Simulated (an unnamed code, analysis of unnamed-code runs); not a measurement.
**Interstitial Mn in Si: charge-transition level, r2SCAN**

Aim: the charge-transition level of interstitial Mn in Si, to be set beside the measurement. Set-up: r2SCAN, 64-site cell, r2SCAN lattice, 500 eV, k: the single point 1/4 1/4 1/4 then 2x2x2 shifted 0.5 0.5 0.5. The model is a cell of 64 host atoms with 1 Mn put in. The level is the Fermi energy at which two charge states have equal formation energy, after a correction for the images of the charge. A meta-GGA costs about twice a GGA and mends lattice constants and part of the gap.

What was measured. (+1/0) level below the conduction-band bottom: 0.42 eV, by DLTS (quoted in “Electronic structure of transition-atom impurities in semiconductors: Substitutional 3d impurities in silicon”, 1983, A. Zunger and U. Lindefelt, quoting earlier work (1981)).

Main program and level: unnamed code; plane-wave PAW DFT, r2SCAN; relaxation of all atoms of a defect supercell.

**1. The structure**

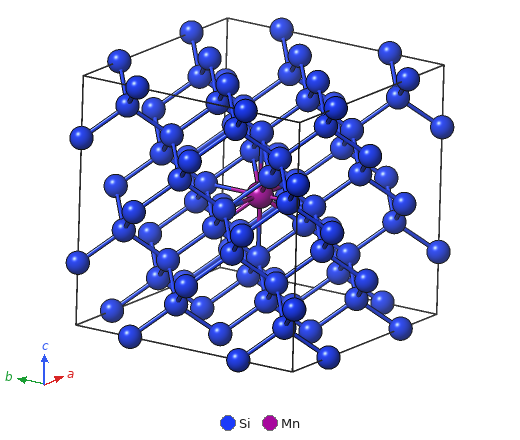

The starting structure, seen from a free direction (silicon blue, manganese purple). Some periodic images of atoms are drawn too.

The cell holds 65 atoms: 64 Si and 1 Mn. Cell: a = 10.888 Å, b = 10.888 Å, c = 10.888 Å, α = 90.0°, β = 90.0°, γ = 90.0°. It derives from Si (space group Fd-3m). Nearest the centre at fractional (0.625, 0.625, 0.125): Mn65 at 0.00 Å, Si51 at 2.36 Å, Si50 at 2.36 Å, Si49 at 2.36 Å, Si52 at 2.36 Å, Si23 at 2.72 Å, Si38 at 2.72 Å, Si55 at 2.72 Å. The cell carries charge +1.

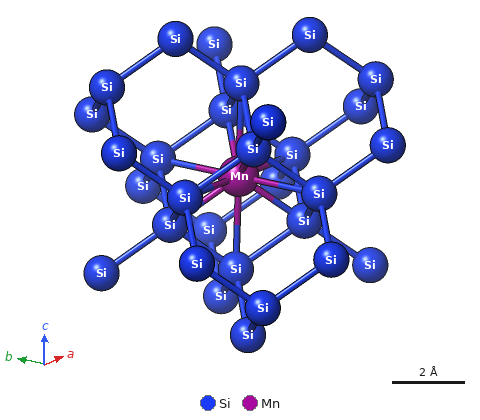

The atoms within 5 Å of the centre.

The host's primitive cell comes from a first run (plane-wave PAW DFT, r2SCAN; relaxation of the host's cell and atoms): vectors of 3.850, 3.850 and 3.850 Å. That is 20.17 Å³ an atom, 0.7 % over the diffraction cell's volume. The supercell is built on it.

**2. Relaxation, charge +1**

Every later number rests on the structure around the defect, so the atoms are relaxed at the host's lattice first.

relax0/input.yaml

```yaml
relax:
  f_tol: 0.02
  max_steps: 80
  random_displacement: { amplitude: 0.02, seed: 24 }
crystal:
  lattice:
    - [10.88847935, 0.0, 0.0]
    - [0.0, 10.88847935, 0.0]
    - [0.0, 0.0, 10.88847935]
  atoms:
    - { symbol: Si, position: [0.0, 0.0, 0.25] }
    - { symbol: Si, position: [0.0, 0.25, 0.0] }
    - { symbol: Si, position: [0.25, 0.0, 0.0] }
    - { symbol: Si, position: [0.25, 0.25, 0.25] }
    - { symbol: Si, position: [0.125, 0.125, 0.375] }
    - { symbol: Si, position: [0.125, 0.375, 0.125] }
    - { symbol: Si, position: [0.375, 0.125, 0.125] }
    - { symbol: Si, position: [0.375, 0.375, 0.375] }
    - { symbol: Si, position: [0.0, 0.0, 0.75] }
    - { symbol: Si, position: [0.0, 0.25, 0.5] }
    - { symbol: Si, position: [0.25, 0.0, 0.5] }
    - { symbol: Si, position: [0.25, 0.25, 0.75] }
    - { symbol: Si, position: [0.125, 0.125, 0.875] }
    - { symbol: Si, position: [0.125, 0.375, 0.625] }
    - { symbol: Si, position: [0.375, 0.125, 0.625] }
    - { symbol: Si, position: [0.375, 0.375, 0.875] }
    - { symbol: Si, position: [0.0, 0.5, 0.25] }
    - { symbol: Si, position: [0.0, 0.75, 0.0] }
    - { symbol: Si, position: [0.25, 0.5, 0.0] }
    - { symbol: Si, position: [0.25, 0.75, 0.25] }
    - { symbol: Si, position: [0.125, 0.625, 0.375] }
    - { symbol: Si, position: [0.125, 0.875, 0.125] }
    - { symbol: Si, position: [0.375, 0.625, 0.125] }
    - { symbol: Si, position: [0.375, 0.875, 0.375] }
    - { symbol: Si, position: [0.0, 0.5, 0.75] }
    - { symbol: Si, position: [0.0, 0.75, 0.5] }
    - { symbol: Si, position: [0.25, 0.5, 0.5] }
    - { symbol: Si, position: [0.25, 0.75, 0.75] }
    - { symbol: Si, position: [0.125, 0.625, 0.875] }
    - { symbol: Si, position: [0.125, 0.875, 0.625] }
    - { symbol: Si, position: [0.375, 0.625, 0.625] }
    - { symbol: Si, position: [0.375, 0.875, 0.875] }
    - { symbol: Si, position: [0.5, 0.0, 0.25] }
    - { symbol: Si, position: [0.5, 0.25, 0.0] }
    - { symbol: Si, position: [0.75, 0.0, 0.0] }
    - { symbol: Si, position: [0.75, 0.25, 0.25] }
    - { symbol: Si, position: [0.625, 0.125, 0.375] }
    - { symbol: Si, position: [0.625, 0.375, 0.125] }
    - { symbol: Si, position: [0.875, 0.125, 0.125] }
    - { symbol: Si, position: [0.875, 0.375, 0.375] }
    - { symbol: Si, position: [0.5, 0.0, 0.75] }
    - { symbol: Si, position: [0.5, 0.25, 0.5] }
    - { symbol: Si, position: [0.75, 0.0, 0.5] }
    - { symbol: Si, position: [0.75, 0.25, 0.75] }
    - { symbol: Si, position: [0.625, 0.125, 0.875] }
    - { symbol: Si, position: [0.625, 0.375, 0.625] }
    - { symbol: Si, position: [0.875, 0.125, 0.625] }
    - { symbol: Si, position: [0.875, 0.375, 0.875] }
    - { symbol: Si, position: [0.5, 0.5, 0.25] }
    - { symbol: Si, position: [0.5, 0.75, 0.0] }
    - { symbol: Si, position: [0.75, 0.5, 0.0] }
    - { symbol: Si, position: [0.75, 0.75, 0.25] }
    - { symbol: Si, position: [0.625, 0.625, 0.375] }
    - { symbol: Si, position: [0.625, 0.875, 0.125] }
    - { symbol: Si, position: [0.875, 0.625, 0.125] }
    - { symbol: Si, position: [0.875, 0.875, 0.375] }
    - { symbol: Si, position: [0.5, 0.5, 0.75] }
    - { symbol: Si, position: [0.5, 0.75, 0.5] }
    - { symbol: Si, position: [0.75, 0.5, 0.5] }
    - { symbol: Si, position: [0.75, 0.75, 0.75] }
    - { symbol: Si, position: [0.625, 0.625, 0.875] }
    - { symbol: Si, position: [0.625, 0.875, 0.625] }
    - { symbol: Si, position: [0.875, 0.625, 0.625] }
    - { symbol: Si, position: [0.875, 0.875, 0.875] }
    - { symbol: Mn, position: [0.625, 0.625, 0.125], spin: 4.0 }
  host:
    repeats: [2, 2, 2]
    atoms:
      - { symbol: Si, position: [0.0, 0.0, 0.5] }
      - { symbol: Si, position: [0.0, 0.5, 0.0] }
      # ... 6 more atoms of the perfect host
total_charge: 1
basis:
  ecutwfc: 500
  xc_grid: 2
hamiltonian:
  xc: r2scan
kpoints:
  mp_grid: { grid: [1, 1, 1], shift: [0.25, 0.25, 0.25] }
magnetization:
  spin_polarized: true
  initial_magnetization: 4
  spin_locking: { lock_magnetization: hard }
scf:
  occupations: { method: fermi_dirac, width: 0.01 }
  max_iter: 120
output:
  forces: true
  charged_corrections:
    epsilon: 13.32
    static_epsilon: 13.32
    defect_position: [0.625, 0.625, 0.125]
checkpoint:
  write: "../relax0.run"
  compress: false
  write_wavefunctions: true
  write_every: 100000
```

On the command line:

```
$ dft run input.yaml --threads 4 --pin off --max-ram 7536MiB --backend cpu --events-out ev --progress --plain --runs-dir out
```

Numbers of over 12 decimals in the logs are rounded to 6 here.

What it wrote:

```text
[... repeated set-up lines and file paths are left out, and long positions are rounded to six places ...]
Warning: This run holds its total moment fixed (magnetization.spin_locking.lock_magnetization: hard) and mixes its density by anderson or broyden (scf.mixing.algorithm, typed or taken by auto). [...]
Engine: dft, aarch64-unknown-linux-gnu
Pseudopotentials: kind: paw
Pseudopotential: Si, paw, valence charge 4, recommended cutoff 500 eV (meta_gga), Si.paw
Pseudopotential: Mn, paw, valence charge 15, recommended cutoff 500 eV (meta_gga), Mn.paw
Functional definition: r2SCAN
  parameter k0 = 0.174
  parameter k1 = 0.065
  parameter a1 = 4.9479
  exchange = r2scan_x(k0 = k0, k1 = k1, a1 = a1)
  correlation = r2scan_c
Crystal: 65 atoms, lattice volume = 1290.927 Å³
Basis set: ecut = 500 eV, 32795 PW (Γ), exchange–correlation on 160×160×160 points (8 copies of the dense FFT grid, shifted against one another)
Bands: 202, of which v1, the nominal top of the filled ones, is band 135 counted from 1 (134 counted from 0)
Symmetry: 1 space group operations
k-points: 1
Non-local potential: Si, projectors of the file, l = 0: 2, l = 1: 2, l = 2: 2
Non-local potential: Mn, projectors of the file, l = 0: 3, l = 1: 2, l = 2: 3, l = 3: 1
PAW form: soft (Blöchl's): semilocal exchange-correlation on the pseudo side does not see the compensation charge
PAW frozen core: Si, regenerated for the run's functional (the file was generated under x = pbe(κ = 0.804, μ = 0.219515), c = pbe(β = 0.066725))
PAW frozen core: Mn, regenerated for the run's functional (the file was generated under x = pbe(κ = 0.804, μ = 0.219515), c = pbe(β = 0.066725))
PAW one-centre angular grid: Si, 302 points (default); XC on 160 Gauss nodes
PAW one-centre angular grid: Mn, 590 points (default); XC on 160 Gauss nodes
Initial density: superposition of atomic densities (chi_scale 0.1, normalization cell)
Starting moments: Σ|m| = 4 μB on 1 of 65 sites
Initial wavefunctions: pseudopotential atomic-orbital guess
Functional: x = r2scan, c = r2scan; τ floored in thin density (d = 2e-4 eV/Å³)
SCF iter   1: F=—  HF=-44806.372538 eV  |F-HF|=—  |Δ(HF+E_count)|=         —  Δρ=2.30e-2 (↑2.30e-2 ↓2.30e-2)  dr2=2.51e1  dr2_τ=1.27e-1  dr2_m=5.70e-2  M=4.000 μB ∫|m|=4.669 μB  β_m=1.00  ethr=3.10e-3  ⟨swp⟩=6.0  Hψ=1842  notcnv=0  defer=82
preconditioner: auto → Resta (q_TF=auto, 2.102 Å⁻¹)  ε∞=4.9  [insulator: Δε(μ)=0.094 eV  Ē_g=8.448 eV  σ=0.010 eV  W_gap=0.98  n_scr=202 (ndim 8)  ℏωp=16.7 eV  f_vac=0.000  D(μ)=1.81/eV (n_scr^D=0)  ε∞_Penn≈4.9]
spin=Collinear: Resta preconditioning applied to the charge; magnetization (m = ρ↑ − ρ↓) channel mixes plain (no charge-response kernel on spin).
SCF iter   2: F=—  HF=-44807.123851 eV  |F-HF|=—  |Δ(HF+E_count)|=   7.51e-1  Δρ=1.75e-2 (↑1.73e-2 ↓1.75e-2)  dr2=1.44e1  dr2_τ=1.10e-2  dr2_m=1.60e-2  M=4.000 μB ∫|m|=4.900 μB  β_m=1.00  ethr=3.10e-3  ⟨swp⟩=2.5  Hψ=483  notcnv=0  defer=120  κ⁻¹=1.0e0(r=1)
SCF iter   3: F=—  HF=-44808.857286 eV  |F-HF|=—  |Δ(HF+E_count)|=    1.73e0  Δρ=3.06e-3 (↑2.94e-3 ↓3.06e-3)  dr2=5.28e-1  dr2_τ=2.01e-3  dr2_m=8.87e-3  M=4.000 μB ∫|m|=5.123 μB  β_m=1.00  ethr=3.10e-3  ⟨swp⟩=3.5  Hψ=626  notcnv=0  defer=120  κ⁻¹=1.6e-2(r=2)
SCF iter   4: F=—  HF=-44808.942287 eV  |F-HF|=—  |Δ(HF+E_count)|=   8.50e-2  Δρ=1.58e-3 (↑1.58e-3 ↓1.58e-3)  dr2=1.21e-1  dr2_τ=5.49e-4  dr2_m=1.14e-3  M=4.000 μB ∫|m|=4.971 μB  β_m=1.00  ethr=1.96e-4  ⟨swp⟩=4.0  Hψ=752  notcnv=0  defer=120  κ⁻¹=3.4e-3(r=3)
SCF iter   5: F=—  HF=-44809.008070 eV  |F-HF|=—  |Δ(HF+E_count)|=         —  Δρ=1.06e-3 (↑1.06e-3 ↓1.00e-3)  dr2=3.43e-2  dr2_τ=1.34e-4  dr2_m=3.39e-3  M=4.000 μB ∫|m|=4.815 μB  β_m=1.00  ethr=4.49e-5  ⟨swp⟩=2.0  Hψ=687  notcnv=0  defer=120  κ⁻¹=3.4e-3(r=3)
SCF iter   6: F=—  HF=-44809.017447 eV  |F-HF|=—  |Δ(HF+E_count)|=   9.38e-3  Δρ=6.60e-4 (↑6.60e-4 ↓6.25e-4)  dr2=1.62e-2  dr2_τ=6.22e-5  dr2_m=1.72e-4  M=4.000 μB ∫|m|=4.801 μB  β_m=1.00  ethr=1.27e-5  ⟨swp⟩=2.0  Hψ=427  notcnv=0  defer=120  κ⁻¹=5.1e-4(r=4)
SCF iter   7: F=—  HF=-44809.033985 eV  |F-HF|=—  |Δ(HF+E_count)|=   1.65e-2  Δρ=2.27e-4 (↑1.84e-4 ↓2.27e-4)  dr2=1.96e-3  dr2_τ=1.04e-5  dr2_m=6.82e-5  M=4.000 μB ∫|m|=4.780 μB  β_m=1.00  ethr=6.01e-6  ⟨swp⟩=2.5  Hψ=690  notcnv=0  defer=120  κ⁻¹=3.5e-5(r=5)
SCF iter   8: F=—  HF=-44809.035418 eV  |F-HF|=—  |Δ(HF+E_count)|=   1.43e-3  Δρ=9.98e-5 (↑9.98e-5 ↓7.25e-5)  dr2=3.65e-4  dr2_τ=1.79e-6  dr2_m=1.71e-5  M=4.000 μB ∫|m|=4.792 μB  β_m=1.00  ethr=7.26e-7  ⟨swp⟩=2.0  Hψ=683  notcnv=0  defer=120  κ⁻¹=4.4e-6(r=6)
SCF iter   9: F=—  HF=-44809.035289 eV  |F-HF|=—  |Δ(HF+E_count)|=   1.29e-4  Δρ=5.73e-5 (↑5.73e-5 ↓4.29e-5)  dr2=7.29e-5  dr2_τ=5.56e-7  dr2_m=3.82e-6  M=4.000 μB ∫|m|=4.789 μB  β_m=1.00  ethr=1.35e-7  ⟨swp⟩=2.0  Hψ=682  notcnv=0  defer=120  κ⁻¹=2.4e-6(r=7)
SCF iter  10: F=—  HF=-44809.035308 eV  |F-HF|=—  |Δ(HF+E_count)|=   1.88e-5  Δρ=2.92e-5 (↑2.19e-5 ↓2.92e-5)  dr2=1.95e-5  dr2_τ=2.86e-7  dr2_m=7.03e-7  M=4.000 μB ∫|m|=4.789 μB  β_m=1.00  ethr=2.70e-8  ⟨swp⟩=2.0  Hψ=681  notcnv=0  defer=120  κ⁻¹=3.6e-7(r=8)
[...]
relax step   4: F+E_penalty+E_count = -44809.49352415 eV  Δ(F+E_penalty+E_count) = -3.736e-2 eV  max|allowed force component| = 3.322e-2 eV/Å  Δτ_max = 0.0367 Å  (11 SCF iters, accepted)
[...]
relax step   5: F+E_penalty+E_count = -44809.49398440 eV  Δ(F+E_penalty+E_count) = -4.602e-4 eV  max|allowed force component| = 1.503e-2 eV/Å  Δτ_max = 0.0043 Å  (7 SCF iters, accepted)
NSCF: frozen V_eff on 1 k-points
the band table was solved once a step of the walk had ended and its energy, with any forces and stress, was formed, with the checks that follow a solve (2083 applications of the Hamiltonian). They found nothing against the state; [...]
iter 1 solved again at ethr=9.10e-12 eV; its pass at ethr=3.10e-3 eV (dr2=2.46e-8 eV) is discarded
SCF iter   1: F=—  HF=-44809.493984 eV  |F-HF|=—  |Δ(HF+E_count)|=         —  Δρ=9.21e-7 (↑8.13e-7 ↓9.21e-7)  dr2=2.49e-8  dr2_τ=2.39e-10  dr2_m=5.94e-10  M=4.000 μB ∫|m|=4.873 μB  β_m=1.00  ethr=9.10e-12  ⟨swp⟩=2.0  Hψ=1393  notcnv=0
SCF iter   2: F=-44809.493984 eV  HF=-44809.493984 eV  |F-HF|=9.28e-9  |Δ(HF+E_count)|=   1.11e-8  Δρ=8.93e-7 (↑6.50e-7 ↓8.93e-7)  dr2=2.00e-8  dr2_τ=8.92e-11  dr2_m=3.31e-10  M=4.000 μB ∫|m|=4.873 μB  ethr=9.10e-12  ⟨swp⟩=2.0  Hψ=1217  notcnv=0
SCF 6 converged in 2 iterations: F = -44809.493984 eV  dr2 = 2.00e-8
NSCF: frozen V_eff on 1 k-points
the band table was solved once a step of the walk had ended and its energy, with any forces and stress, was formed, with the checks that follow a solve (1376 applications of the Hamiltonian). They found nothing against the state; [...]
SCF converged after 2 iterations
Stability not checked: this state was not tested for a lower state beside it, because the mixer in use, unlike msr1, does not test its closes by its own steps (another_mixer; see scf.mixing.algorithm and scf.lower_state_search)
Magnetization: 4.0000 μB (137.0000 up, 133.0000 down)
Absolute magnetization: 4.8786 μB (∫|ρ↑−ρ↓|, with the PAW one-centre terms)
Spin contamination: 0.2273 ħ² per cell (⟨S²⟩ above its minimum at these occupations)
Per-site moments (μB) at R_I (Å): [(0.00193908, 0.970488), (0.00489364, 0.969896), (0.0049061, 0.969849), [... 62 left out ...]
Free energy (F): -44809.493984 eV
Harris-Foulkes:  -44809.493984 eV  (|F-HF|=9.28e-9)
Internal energy: -44809.493984 eV  (E = F + TS)
E sigma→0 (E₀):  -44809.493984 eV
Fermi energy:    6.766531 (↑ 6.635800, ↓ 6.766531) eV
--- Per-component energies (eV) ---
  E_band       = -137.505608
  E_kinetic    = 2886.899221
  E_local      = -5788.311535  (includes V_loc(G=0)·N_el)
  E_nonlocal   = 1846.607226
  E_hartree    = 2300.376974
  E_xc         = -3398.395292
  E_vxc        = -3334.637008  (∫ρ·V_xc dr)
  E_paw        = -34564.396885  (= ΣΔE_a)
  E_vpaw       = -484.000920  (= ΣTr[D̂ρ^β])
  E_aug_tail   = 0.000270  (compensation charges beyond the density's cutoff)
  E_vtau       = 135.178129  (kinetic-family band-sum trace: ∫τ·v_τ [+ j·A + Jᵃ·Aᵃ] dr)
  E_ewald      = -8087.099210
  E_core_change = -5.174754  (= ΣΔE_core)
  E_smearing   = -0.000000  (= −TS)
  E_closure    = 0.000000  (closes the sum)
  E_deformation_potential = 12.737842  (in the stress; not in F)
  Σ components = -44809.493984   (vs F -44809.493984, Δ=0.00e0)
--- Forces (eV/Å), atoms counted from 1 ---
  atom   1  Si     0.00175980    -0.00012906    -0.00042345
  atom   2  Si     0.00150303     0.00116618    -0.00056879
  [... 20 atoms left out ...]
  atom  23  Si    -0.00519532     0.00106651    -0.00033572
  [... 14 atoms left out ...]
  atom  38  Si    -0.00001549    -0.00352491     0.00002832
  [... 10 atoms left out ...]
  atom  49  Si    -0.00187794     0.00470512    -0.00260093
  atom  50  Si    -0.00157358    -0.00611766    -0.00104719
  atom  51  Si    -0.00322593     0.00143572     0.00057520
  atom  52  Si    -0.00073389     0.00031009     0.00048032
  atom  53  Si    -0.00311077    -0.00182433    -0.00032869
  [... 1 atom left out ...]
  atom  55  Si     0.00050856    -0.00233485    -0.00229214
  [... 5 atoms left out ...]
  atom  61  Si    -0.00079795     0.00331723    -0.00365679
  [... 3 atoms left out ...]
  atom  65  Mn     0.01494090    -0.00189777     0.01181247
  max |Σ_I F_I| component: 1.84e-3 eV/Å
--- Charged-cell corrections in eV (Makov–Payne, q = +1.000 e, ε = 13.320) ---
  F (periodic)     = -44809.493984  (uncorrected; the corrections below are reported, never added to it)
  E_corr1          = +0.140849  (monopole, q²α_M/2εL)
  F Makov-Payne    = -44809.353135  (F + E_corr1; no measured alignment; for a localised charge, not one spread in a band: unchecked)
  no potential alignment in this run, which stands beside a crystal: run the host's input off dft write-host-input, and read the two finished runs by dft place-levels (neither reads a slab, a wire or a sheet, whose cell leaves a vacuum)
--- Band table (eV) ---
  k-point 0 ↑: bands = ["-77.7668", "-45.4949", "-45.4932", "-44.9060", [... 194 left out ...] "10.6287", "10.6457", "10.8521", "10.8670"]
  k-point 0 ↓: bands = ["-73.0779", "-40.6690", "-40.6681", "-40.6011", [... 194 left out ...] "10.7384", "10.7388", "10.8871", "10.9025"]
--- Relaxed structure (5 steps of the walk, 4 accepted, 0 SCFs on fresh bases) ---
  F+E_penalty+E_count = -44809.49398440 eV   max|allowed force component| = 1.503e-2 eV/Å
  atoms:
    - { symbol: Si, position: [3.12893110449937e-5, 0.000274, 0.249359] }
    - { symbol: Si, position: [0.000539, 0.249337, 0.000497] }
    [... 20 atoms left out ...]
    - { symbol: Si, position: [0.375229, 0.624608, 0.124556] }
    [... 14 atoms left out ...]
    - { symbol: Si, position: [0.624400, 0.375372, 0.124563] }
    [... 10 atoms left out ...]
    - { symbol: Si, position: [0.495901, 0.495999, 0.257117] }
    - { symbol: Si, position: [0.495826, 0.757322, -0.003988] }
    - { symbol: Si, position: [0.756915, 0.496072, -0.003936] }
    - { symbol: Si, position: [0.751673, 0.751945, 0.251879] }
    - { symbol: Si, position: [0.624353, 0.624579, 0.379379] }
    [... 1 atom left out ...]
    - { symbol: Si, position: [0.879163, 0.624587, 0.124572] }
    [... 5 atoms left out ...]
    - { symbol: Si, position: [0.624351, 0.624618, 0.875394] }
    [... 3 atoms left out ...]
    - { symbol: Mn, position: [0.624942, 0.625530, 0.125203] }
```

Elapsed: 6 min, on 4 threads of Arm Neoverse V1, shared host; peak memory 3.9 GiB.

Relaxation path:

| step | energy less that of the first step (eV) | largest force component (eV/Å) |
| --- | --- | --- |
| 1 | 0.0000 | 1.0330 |
| 2 | -0.4208 | 0.3823 |
| 3 | -0.3802 | 0.5996 |
| 4 | -0.4582 | 0.0332 |
| 5 | -0.4586 | 0.0150 |

Relaxation step 3 was tried and not accepted.

The atoms that moved most (Å, from the sites as typed, ahead of the random displacement, the mean shift of all atoms taken out):

| atom | dx | dy | dz | length |
| --- | --- | --- | --- | --- |
| Si50 | -0.043 | 0.079 | -0.044 | 0.100 |
| Si49 | -0.043 | -0.044 | 0.077 | 0.099 |
| Si51 | 0.077 | -0.044 | -0.043 | 0.099 |
| Si32 | -0.047 | 0.034 | -0.047 | 0.075 |
| Si8 | -0.047 | -0.047 | 0.034 | 0.075 |
| Si48 | 0.034 | -0.047 | -0.047 | 0.075 |
| Si54 | -0.005 | 0.048 | -0.005 | 0.049 |
| Si53 | -0.005 | -0.005 | 0.047 | 0.048 |

Neighbours of Mn65 at the end:

| atom | distance (Å) |
| --- | --- |
| Si52 | 2.388 |
| Si50 | 2.452 |
| Si49 | 2.455 |
| Si51 | 2.455 |
| Si23 | 2.719 |
| Si61 | 2.720 |
| Si38 | 2.724 |
| Si54 | 2.766 |
| Si53 | 2.768 |
| Si55 | 2.768 |

Numbers from this step:

```
free energy                           : -44809.4940 eV
total moment                          : 4 μB
integral of the absolute spin density : 4.879 μB
spin contamination                    : 0.2273
```

The other runs of this kind differ in structure, charge or spin alone:

| run | outcome | energy less the first (eV) | moment (μB) | time |
| --- | --- | --- | --- | --- |
| relaxation, charge +1 | converged | 0.0000 | 4.00 | 6 min |
| relaxation, charge 0 | converged | 6.9100 | 3.00 | 8.1 min |

The relaxation ends 7.1 meV an atom lower than the displaced start, with a largest force component of 0.015 eV/Å.

(Continued in part 2 of 2.)

[Logs are printed without paths, hosts, clocks, repeated set-up lines and the standing remarks that a program may print on its own settings, such as how far it seeks lower states.]

[Hosts, paths, dates, database ids (printed as entryN), source tags and the programs' standing remarks are cut or masked in the printed files.]

[For some hosts the program warned that the k-mesh of the response run may be too coarse for force constants and the static dielectric constant; such warnings are not shown here.]
